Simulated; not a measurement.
# Se on the F site in LiF: how the atoms around it move

Se on the F site in LiF, a crystal with space group Fm3̄m: charge state +1, in a supercell of 54 atoms whose total spin moment was set to 2 μB. The atoms were relaxed with PBEsol.

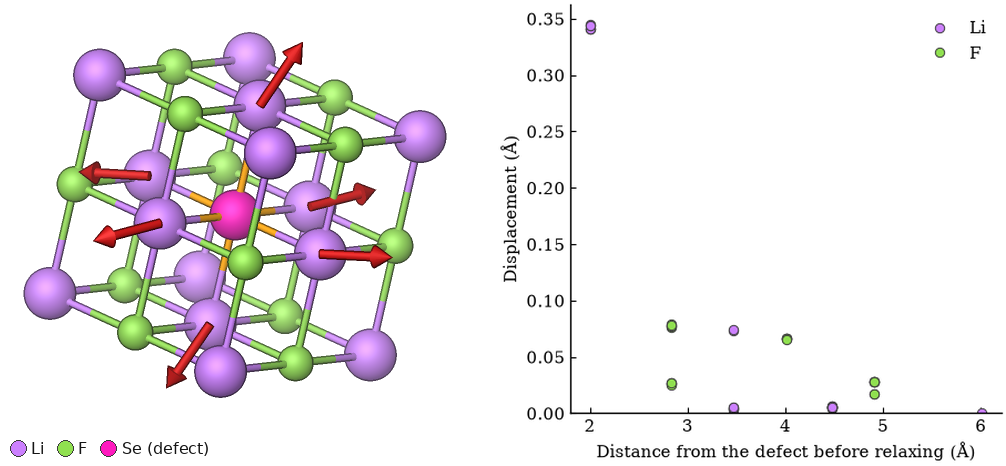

Left: the surroundings of the defect before relaxing, with arrows 4 times as long as the displacements. Right: how far each other atom moves.

The nearest neighbours of the Se atom are six Li. Their distance from it grows from 2.00 to 2.33 Å on average. The largest displacement of another atom is 0.35 Å; beyond 4.2 Å, half the shortest distance between a defect and its periodic image, no atom moves by more than 0.03 Å.

Run time: 61 s on 4 threads of Arm Neoverse V1, shared host (relaxation of atoms, PBEsol, spin-polarised, Li27SeF26, 54 atoms, charge +1, k-mesh 1×1×1, cutoff 420 eV).
